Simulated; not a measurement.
**Geometry relaxation of Cu3Ni (part 1 of 2)**

Cu3Ni (Pmmn, 8 atoms in the cell), computed with DFT PBEsol, scalar-relativistic, plane waves, PAW, no spin polarisation.

The structure was made by swapping elements on the sites of another compound; it need not be a known phase. It belongs to a series of runs on one base structure; here: Sn -> Ni on all its sites, cell and atoms relaxed.

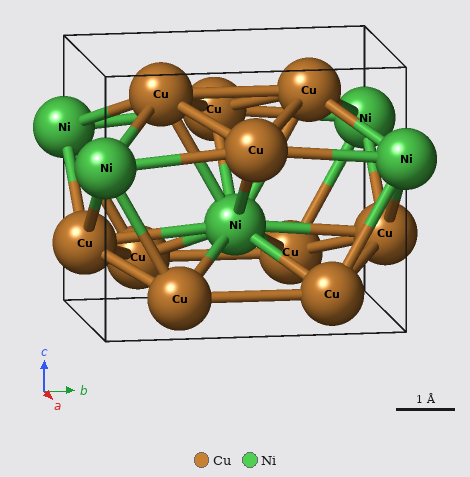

Figure 1. The structure as given in the input (ball-and-stick view of the cell of the calculation, seen slightly off an axis). An atom can appear more than once, as a periodic image.

**Input**
```yaml
crystal:
  lattice:
    - [4.1571798808, 0.0, 0.0]
    - [0.0, 5.3408635626, 0.0]
    - [0.0, 0.0, 4.7070061941]
  atoms:
    - { symbol: Cu, position: [0.5, 0.0, 0.2957913196] }
    - { symbol: Cu, position: [0.0, 0.5, 0.7042086804] }
    - { symbol: Cu, position: [0.0, 0.2461964725, 0.1537894773] }
    - { symbol: Cu, position: [0.0, 0.7538035275, 0.1537894773] }
    - { symbol: Cu, position: [0.5, 0.7461964725, 0.8462105227] }
    - { symbol: Cu, position: [0.5, 0.2538035275, 0.8462105227] }
    - { symbol: Ni, position: [0.0, 0.0, 0.6540621109] }
    - { symbol: Ni, position: [0.5, 0.5, 0.3459378891] }
basis:
  ecutwfc: 420
kpoints:
  mp_grid: { grid: [6, 4, 4] }
hamiltonian:
  xc: pbesol
scf:
  occupations: { method: gaussian, width: 0.1 }
output:
  forces: true
  stress: true
  eigenvalues: true
relax:
  adjacent_minimum: "off"
  f_tol: 0.05
  max_steps: 60
  cell: { stress_tol: 0.5 }
```

Hardware: 2 threads of Intel Xeon (Granite Rapids), 32 GiB of memory available, shared host.

Command:
```bash
dft run input.yaml --threads 2 --pin off --max-ram 5120MiB --backend cpu --events-out ev --progress --plain --runs-dir out
```

**The program's output**
```
Engine: dft, x86_64-unknown-linux-gnu
Pseudopotentials: kind: paw
Pseudopotential: Cu, paw, valence charge 19, recommended cutoff 420 eV (normal), Cu.paw
Pseudopotential: Ni, paw, valence charge 18, recommended cutoff 420 eV (normal), Ni.paw
Functional definition: PBEsol
  exchange = pbesol_x
  correlation = pbesol_c
Crystal: 8 atoms, lattice volume = 104.509 Å³
Basis set: ecut = 420 eV, 2027 PW (Γ), exchange–correlation on 60×72×64 points (8 copies of the dense FFT grid, shifted against one another)
Bands: 90, of which v1, the nominal top of the filled ones, is band 75 counted from 1 (74 counted from 0)
Symmetry: 8 space group operations
Space group: Pmmn (ITA 59), of the structure as read, at distance tolerance 4.7e-5 Å
k-points: 36 of 96
Non-local potential: Cu, projectors of the file, l = 0: 3, l = 1: 2, l = 2: 3, l = 3: 1
Non-local potential: Ni, projectors of the file, l = 0: 3, l = 1: 2, l = 2: 3, l = 3: 1
PAW form: soft (Blöchl's): semilocal exchange-correlation on the pseudo side does not see the compensation charge
PAW frozen core: Cu, regenerated for the run's functional, and the local potential with it (the file was generated under x = pbe(κ = 0.804, μ = 0.2195149727645171), c = pbe(β = 0.06672455060314922))
PAW frozen core: Ni, regenerated for the run's functional, and the local potential with it (the file was generated under x = pbe(κ = 0.804, μ = 0.2195149727645171), c = pbe(β = 0.06672455060314922))
PAW one-centre angular grid: Cu, 590 points (default); XC on 64 Gauss nodes
PAW one-centre angular grid: Ni, 590 points (default); XC on 64 Gauss nodes
Initial density: superposition of atomic densities (neutral atoms: chi_scale 0, normalization atom), corrected by the library's trained network
Initial wavefunctions: pseudopotential atomic-orbital guess
Functional: x = pbesol(κ = 0.804, μ = 0.12345679012345678), c = pbesol(β = 0.046)
SCF iter   1: F=—  HF=-51140.953104 eV  |F-HF|=—  |Δ(HF+E_count)|=         —  Δρ=2.27e-2  dr2=3.18e-1  ethr=1.77e-3  ⟨swp⟩=5.0  Hψ=9894  notcnv=0  defer=140
preconditioner: auto → Kerker (q_TF=auto, 2.898 Å⁻¹)  [metal: Δε(μ)=0.032 eV  Ē_g=8.429 eV  σ=0.100 eV  W_gap=0.18  n_scr=38 (ndim 8)  ℏωp=33.7 eV  f_vac=0.000  D(μ)=3.57/eV (n_scr^D=28)]
SCF iter   2: F=—  HF=-51140.906846 eV  |F-HF|=—  |Δ(HF+E_count)|=   4.63e-2  Δρ=7.52e-3  dr2=4.91e-2  ethr=2.12e-4  ⟨swp⟩=2.5  Hψ=5614  notcnv=0  defer=302
SCF iter   3: F=—  HF=-51140.903291 eV  |F-HF|=—  |Δ(HF+E_count)|=   3.56e-3  Δρ=2.81e-3  dr2=6.92e-3  ethr=3.28e-5  ⟨swp⟩=1.0  Hψ=2938  notcnv=0  defer=302
SCF iter   4: F=—  HF=-51140.902350 eV  |F-HF|=—  |Δ(HF+E_count)|=   9.41e-4  Δρ=3.98e-4  dr2=2.29e-4  ethr=4.61e-6  ⟨swp⟩=1.4  Hψ=3065  notcnv=0  defer=302
SCF iter   5: F=—  HF=-51140.902378 eV  |F-HF|=—  |Δ(HF+E_count)|=   2.79e-5  Δρ=1.66e-4  dr2=2.34e-5  ethr=1.52e-7  ⟨swp⟩=2.1  Hψ=5428  notcnv=0  defer=302
SCF iter   6: F=—  HF=-51140.902333 eV  |F-HF|=—  |Δ(HF+E_count)|=   4.54e-5  Δρ=7.07e-5  dr2=8.19e-6  ethr=1.56e-8  ⟨swp⟩=2.5  Hψ=4729  notcnv=0  defer=302
SCF iter   7: F=—  HF=-51140.902332 eV  |F-HF|=—  |Δ(HF+E_count)|=   7.62e-7  Δρ=4.05e-5  dr2=1.56e-6  ethr=5.46e-9  ⟨swp⟩=2.2  Hψ=4067  notcnv=0  defer=302
SCF iter   8: F=—  HF=-51140.902332 eV  |F-HF|=—  |Δ(HF+E_count)|=   2.77e-7  Δρ=1.08e-5  dr2=1.01e-7  ethr=1.04e-9  ⟨swp⟩=2.0  Hψ=4209  notcnv=0  defer=302
SCF iter   9: F=-51140.902332 eV  HF=-51140.902332 eV  |F-HF|=1.82e-8  |Δ(HF+E_count)|=   1.91e-8  Δρ=4.64e-6  dr2=1.64e-8  ethr=6.67e-11  ⟨swp⟩=8.5  Hψ=14393  notcnv=0
SCF 1 converged in 9 iterations: F = -51140.902332 eV  dr2 = 1.64e-8
  greatest PAW one-centre occupation: 1.001 electrons in one spin orbital (limit 2), on the Ni atom at site 7 (counted from 0), in its partial waves of l = 1
relax step   1: F+E_penalty+E_count = -51140.90233170 eV  Δ(F+E_penalty+E_count) = +0.000e0 eV  max|allowed force component| = 8.196e-1 eV/Å  Δτ_max = 0.0000 Å  P = -18.478 GPa  Ω = 104.509 Å³  (9 SCF iters, dr2 threshold 1.00e-7 eV, accepted)
Crystal: 8 atoms, lattice volume = 94.318 Å³
Basis set: ecut = 420 eV, 1843 PW (Γ), exchange–correlation on 60×72×64 points (8 copies of the dense FFT grid, shifted against one another)
Initial density: handed on by an earlier stage of this run
Initial wavefunctions: those handed on with the density
iter 1 solved again at ethr=2.52e-3 eV; its pass at ethr=3.10e-3 eV (dr2=3.78e0 eV) is discarded
SCF iter   1: F=—  HF=-51142.531824 eV  |F-HF|=—  |Δ(HF+E_count)|=         —  Δρ=6.86e-2  dr2=3.78e0  ethr=2.52e-3  ⟨swp⟩=1.4  Hψ=16324  notcnv=0
preconditioner: auto → Kerker (q_TF=auto, 2.948 Å⁻¹)  [metal: Δε(μ)=0.050 eV  Ē_g=9.074 eV  σ=0.100 eV  W_gap=0.26  n_scr=38 (ndim 8)  ℏωp=35.5 eV  f_vac=0.000  D(μ)=1.94/eV (n_scr^D=10)]
SCF iter   2: F=—  HF=-51142.197423 eV  |F-HF|=—  |Δ(HF+E_count)|=   3.34e-1  Δρ=1.96e-2  dr2=4.70e-1  ethr=2.52e-3  ⟨swp⟩=2.0  Hψ=3769  notcnv=0
SCF iter   3: F=—  HF=-51142.125194 eV  |F-HF|=—  |Δ(HF+E_count)|=   7.22e-2  Δρ=9.60e-3  dr2=1.23e-1  ethr=3.13e-4  ⟨swp⟩=2.0  Hψ=4029  notcnv=0  defer=257
SCF iter   4: F=—  HF=-51142.111555 eV  |F-HF|=—  |Δ(HF+E_count)|=   1.36e-2  Δρ=2.70e-3  dr2=6.47e-3  ethr=8.20e-5  ⟨swp⟩=2.1  Hψ=4641  notcnv=0  defer=257
SCF iter   5: F=—  HF=-51142.112699 eV  |F-HF|=—  |Δ(HF+E_count)|=   1.14e-3  Δρ=7.75e-4  dr2=7.40e-4  ethr=4.31e-6  ⟨swp⟩=2.0  Hψ=5015  notcnv=0  defer=257
SCF iter   6: F=—  HF=-51142.112498 eV  |F-HF|=—  |Δ(HF+E_count)|=   2.01e-4  Δρ=4.69e-4  dr2=2.40e-4  ethr=4.93e-7  ⟨swp⟩=2.0  Hψ=4454  notcnv=0  defer=257
SCF iter   7: F=—  HF=-51142.112480 eV  |F-HF|=—  |Δ(HF+E_count)|=   1.84e-5  Δρ=3.23e-4  dr2=8.60e-5  ethr=1.60e-7  ⟨swp⟩=2.0  Hψ=4375  notcnv=0  defer=257
SCF iter   8: F=—  HF=-51142.112466 eV  |F-HF|=—  |Δ(HF+E_count)|=   1.38e-5  Δρ=7.46e-5  dr2=4.85e-6  ethr=5.73e-8  ⟨swp⟩=2.0  Hψ=4396  notcnv=0  defer=257
SCF iter   9: F=-51142.112465 eV  HF=-51142.112466 eV  |F-HF|=6.26e-7  |Δ(HF+E_count)|=   1.55e-7  Δρ=1.73e-5  dr2=5.01e-7  ethr=5.33e-10  ⟨swp⟩=9.6  Hψ=16111  notcnv=0
SCF 2 converged in 9 iterations: F = -51142.112465 eV  dr2 = 5.01e-7
relax step   2: F+E_penalty+E_count = -51142.11246508 eV  Δ(F+E_penalty+E_count) = -1.210e0 eV  max|allowed force component| = 6.726e-1 eV/Å  Δτ_max = 0.0889 Å  P = -9.701 GPa  Ω = 94.318 Å³  energy of the carried Pulay correction = +5.206e-3 eV  (9 SCF iters, dr2 threshold 8.00e-7 eV, accepted)
Crystal: 8 atoms, lattice volume = 85.599 Å³
Basis set: ecut = 420 eV, 1671 PW (Γ), exchange–correlation on 60×72×64 points (8 copies of the dense FFT grid, shifted against one another)
iter 1 solved again at ethr=2.24e-3 eV; its pass at ethr=3.10e-3 eV (dr2=3.37e0 eV) is discarded
SCF iter   1: F=—  HF=-51142.768753 eV  |F-HF|=—  |Δ(HF+E_count)|=         —  Δρ=7.01e-2  dr2=3.38e0  ethr=2.24e-3  ⟨swp⟩=2.0  Hψ=16989  notcnv=0
preconditioner: auto → Kerker (q_TF=auto, 2.996 Å⁻¹)  [metal: Δε(μ)=0.013 eV  Ē_g=9.894 eV  σ=0.100 eV  W_gap=0.08  n_scr=38 (ndim 8)  ℏωp=37.2 eV  f_vac=0.000  D(μ)=3.43/eV (n_scr^D=28)]
SCF iter   2: F=—  HF=-51142.438597 eV  |F-HF|=—  |Δ(HF+E_count)|=   3.30e-1  Δρ=2.04e-2  dr2=4.12e-1  ethr=2.24e-3  ⟨swp⟩=2.2  Hψ=4000  notcnv=0
SCF iter   3: F=—  HF=-51142.350842 eV  |F-HF|=—  |Δ(HF+E_count)|=   8.78e-2  Δρ=1.14e-2  dr2=1.40e-1  ethr=2.75e-4  ⟨swp⟩=2.0  Hψ=6511  notcnv=0  defer=308
SCF iter   4: F=—  HF=-51142.337440 eV  |F-HF|=—  |Δ(HF+E_count)|=   1.34e-2  Δρ=2.68e-3  dr2=6.69e-3  ethr=9.34e-5  ⟨swp⟩=2.3  Hψ=4483  notcnv=0  defer=308
SCF iter   5: F=—  HF=-51142.339503 eV  |F-HF|=—  |Δ(HF+E_count)|=   2.06e-3  Δρ=7.77e-4  dr2=6.30e-4  ethr=4.46e-6  ⟨swp⟩=2.0  Hψ=4872  notcnv=0  defer=308
SCF iter   6: F=—  HF=-51142.339446 eV  |F-HF|=—  |Δ(HF+E_count)|=   5.63e-5  Δρ=5.19e-4  dr2=2.24e-4  ethr=4.20e-7  ⟨swp⟩=2.0  Hψ=4929  notcnv=0  defer=308
SCF iter   7: F=—  HF=-51142.339428 eV  |F-HF|=—  |Δ(HF+E_count)|=   1.78e-5  Δρ=2.98e-4  dr2=6.85e-5  ethr=1.49e-7  ⟨swp⟩=2.0  Hψ=5243  notcnv=0  defer=308
SCF iter   8: F=—  HF=-51142.339416 eV  |F-HF|=—  |Δ(HF+E_count)|=   1.21e-5  Δρ=9.44e-5  dr2=5.18e-6  ethr=4.56e-8  ⟨swp⟩=2.0  Hψ=5101  notcnv=0  defer=308
SCF iter   9: F=-51142.339415 eV  HF=-51142.339416 eV  |F-HF|=7.31e-7  |Δ(HF+E_count)|=   3.75e-7  Δρ=2.36e-5  dr2=5.11e-7  ethr=5.33e-10  ⟨swp⟩=10.8  Hψ=19473  notcnv=0
SCF 3 converged in 9 iterations: F = -51142.339415 eV  dr2 = 5.11e-7
relax step   3: F+E_penalty+E_count = -51142.33941532 eV  Δ(F+E_penalty+E_count) = -2.270e-1 eV  max|allowed force component| = 5.366e-1 eV/Å  Δτ_max = 0.1293 Å  P = +6.631 GPa  Ω = 85.599 Å³  energy of the carried Pulay correction = +1.010e-2 eV  (9 SCF iters, dr2 threshold 8.00e-7 eV, accepted)
Crystal: 8 atoms, lattice volume = 88.451 Å³
Basis set: ecut = 420 eV, 1699 PW (Γ), exchange–correlation on 60×72×64 points (8 copies of the dense FFT grid, shifted against one another)
iter 1 solved again at ethr=2.73e-4 eV; its pass at ethr=3.10e-3 eV (dr2=4.10e-1 eV) is discarded
SCF iter   1: F=—  HF=-51142.493173 eV  |F-HF|=—  |Δ(HF+E_count)|=         —  Δρ=2.28e-2  dr2=4.07e-1  ethr=2.73e-4  ⟨swp⟩=2.4  Hψ=16589  notcnv=0
preconditioner: auto → Kerker (q_TF=auto, 2.979 Å⁻¹)  [metal: Δε(μ)=0.045 eV  Ē_g=9.843 eV  σ=0.100 eV  W_gap=0.24  n_scr=38 (ndim 8)  ℏωp=36.6 eV  f_vac=0.000  D(μ)=3.45/eV (n_scr^D=28)]
SCF iter   2: F=—  HF=-51142.455121 eV  |F-HF|=—  |Δ(HF+E_count)|=   3.81e-2  Δρ=7.88e-3  dr2=6.51e-2  ethr=2.71e-4  ⟨swp⟩=2.0  Hψ=3764  notcnv=0
SCF iter   3: F=—  HF=-51142.445765 eV  |F-HF|=—  |Δ(HF+E_count)|=   9.36e-3  Δρ=2.90e-3  dr2=1.25e-2  ethr=4.34e-5  ⟨swp⟩=1.1  Hψ=3366  notcnv=0
SCF iter   4: F=—  HF=-51142.444827 eV  |F-HF|=—  |Δ(HF+E_count)|=   9.38e-4  Δρ=9.19e-4  dr2=9.94e-4  ethr=8.35e-6  ⟨swp⟩=2.0  Hψ=4617  notcnv=0
SCF iter   5: F=—  HF=-51142.444803 eV  |F-HF|=—  |Δ(HF+E_count)|=   2.40e-5  Δρ=4.18e-4  dr2=1.19e-4  ethr=6.62e-7  ⟨swp⟩=2.4  Hψ=5635  notcnv=0
SCF iter   6: F=—  HF=-51142.444826 eV  |F-HF|=—  |Δ(HF+E_count)|=   2.32e-5  Δρ=1.43e-4  dr2=3.10e-5  ethr=7.95e-8  ⟨swp⟩=2.4  Hψ=5465  notcnv=0
SCF iter   7: F=—  HF=-51142.444828 eV  |F-HF|=—  |Δ(HF+E_count)|=   1.86e-6  Δρ=8.18e-5  dr2=3.35e-6  ethr=2.07e-8  ⟨swp⟩=2.2  Hψ=5488  notcnv=0
SCF iter   8: F=—  HF=-51142.444827 eV  |F-HF|=—  |Δ(HF+E_count)|=   1.14e-6  Δρ=5.21e-5  dr2=1.75e-6  ethr=5.33e-10  ⟨swp⟩=7.1  Hψ=16931  notcnv=0
SCF iter   9: F=-51142.444826 eV  HF=-51142.444826 eV  |F-HF|=1.97e-7  |Δ(HF+E_count)|=   2.65e-7  Δρ=1.84e-5  dr2=1.66e-7  ethr=5.33e-10  ⟨swp⟩=3.0  Hψ=13097  notcnv=0
SCF 4 converged in 9 iterations: F = -51142.444826 eV  dr2 = 1.66e-7
relax step   4: F+E_penalty+E_count = -51142.44482620 eV  Δ(F+E_penalty+E_count) = -1.054e-1 eV  max|allowed force component| = 1.314e-2 eV/Å  Δτ_max = 0.0320 Å  P = -0.284 GPa  Ω = 88.451 Å³  energy of the carried Pulay correction = +8.453e-3 eV  (9 SCF iters, dr2 threshold 8.00e-7 eV, accepted)
Basis set: ecut = 420 eV, 1699 PW (Γ), exchange–correlation on 60×72×60 points (8 copies of the dense FFT grid, shifted against one another)
Initial wavefunctions: pseudopotential atomic-orbital guess (no wavefunctions were taken with the density)
iter 1 solved again at ethr=2.04e-8 eV; its pass at ethr=3.10e-3 eV (dr2=3.06e-5 eV) is discarded
SCF iter   1: F=—  HF=-51142.433155 eV  |F-HF|=—  |Δ(HF+E_count)|=         —  Δρ=4.01e-4  dr2=2.86e-5  ethr=2.04e-8  ⟨swp⟩=3.4  Hψ=19339  notcnv=0
preconditioner: auto → Kerker (q_TF=auto, 2.979 Å⁻¹)  [metal: Δε(μ)=0.062 eV  Ē_g=9.780 eV  σ=0.100 eV  W_gap=0.34  n_scr=38 (ndim 8)  ℏωp=36.6 eV  f_vac=0.000  D(μ)=2.91/eV (n_scr^D=18)]
SCF iter   2: F=—  HF=-51142.433171 eV  |F-HF|=—  |Δ(HF+E_count)|=   1.59e-5  Δρ=4.09e-4  dr2=7.81e-5  ethr=1.91e-8  ⟨swp⟩=2.0  Hψ=5941  notcnv=0
SCF iter   3: F=—  HF=-51142.433165 eV  |F-HF|=—  |Δ(HF+E_count)|=   6.09e-6  Δρ=9.94e-5  dr2=2.63e-6  ethr=1.91e-8  ⟨swp⟩=2.0  Hψ=4559  notcnv=0
SCF iter   4: F=—  HF=-51142.433163 eV  |F-HF|=—  |Δ(HF+E_count)|=   2.49e-6  Δρ=4.34e-5  dr2=1.38e-6  ethr=1.75e-9  ⟨swp⟩=2.0  Hψ=5945  notcnv=0
SCF iter   5: F=—  HF=-51142.433163 eV  |F-HF|=—  |Δ(HF+E_count)|=   6.02e-7  Δρ=7.65e-6  dr2=5.21e-8  ethr=9.18e-10  ⟨swp⟩=2.9  Hψ=4878  notcnv=0
SCF iter   6: F=-51142.433163 eV  HF=-51142.433163 eV  |F-HF|=1.51e-9  |Δ(HF+E_count)|=   1.28e-8  Δρ=2.48e-6  dr2=1.32e-9  ethr=5.33e-12  ⟨swp⟩=3.0  Hψ=13193  notcnv=0
SCF 5 converged in 6 iterations: F = -51142.433163 eV  dr2 = 1.32e-9
relax step   5: F+E_penalty+E_count = -51142.43316315 eV  Δ(F+E_penalty+E_count) = +1.166e-2 eV  max|allowed force component| = 1.347e-2 eV/Å  Δτ_max = 0.0000 Å  P = -0.237 GPa  Ω = 88.451 Å³  stress off target by 3.52e-1 GPa  SCF on the basis re-selected at this cell (its energy is not comparable with the rows above)  (6 SCF iters)
```

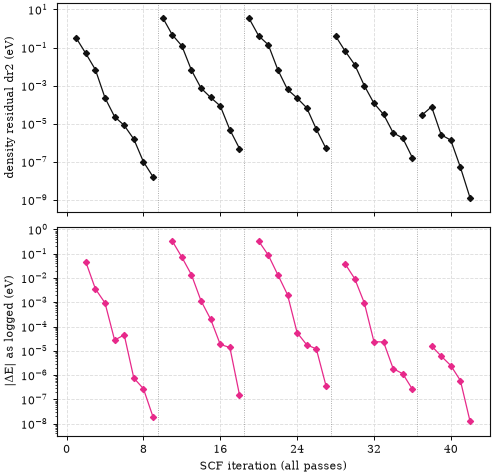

Figure 2. Convergence of the self-consistent field: density residual dr2 and size of the energy change against the SCF iteration. The dotted lines part the SCF passes of the relaxation: geometry steps, rejected trials and re-solves on a re-selected basis. The 5 passes take 6 to 9 iterations each, 42 in all.

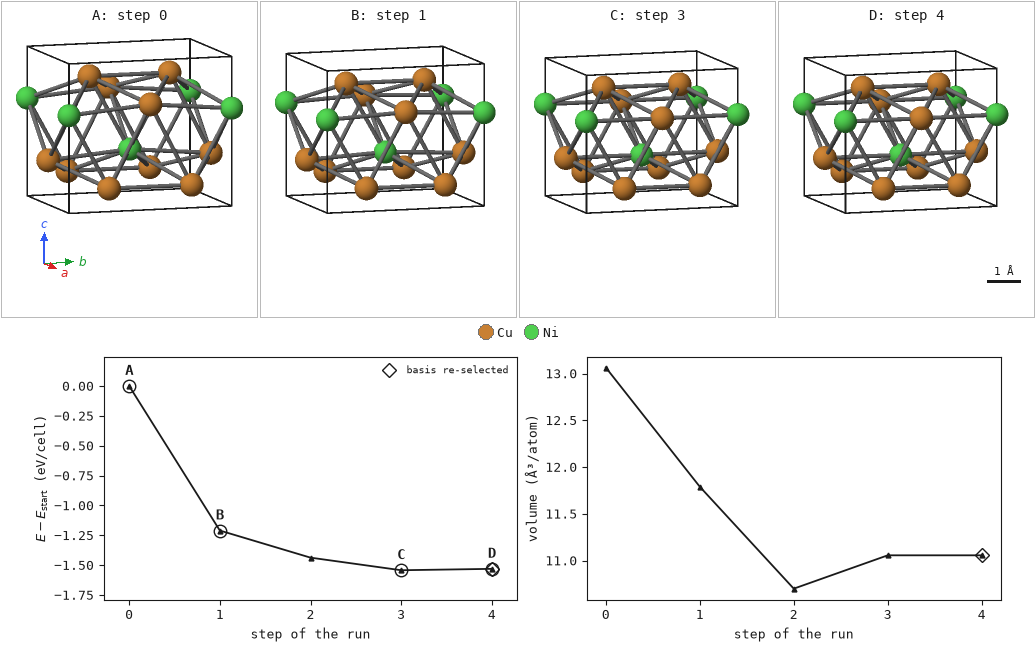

Figure 3. Frames of the relaxation (ball-and-stick view of the cell of the calculation, seen slightly off an axis) above the curves, on which the letters mark them (the first geometry is step 0 here and step 1 in the log).

Run time: the PBEsol cell relaxation behind this (8 atoms in its input) took 28 s of wall time on 2 threads of Intel Xeon 6975P-C (Granite Rapids). The machine was shared, so the time is rough. The program was a development build.
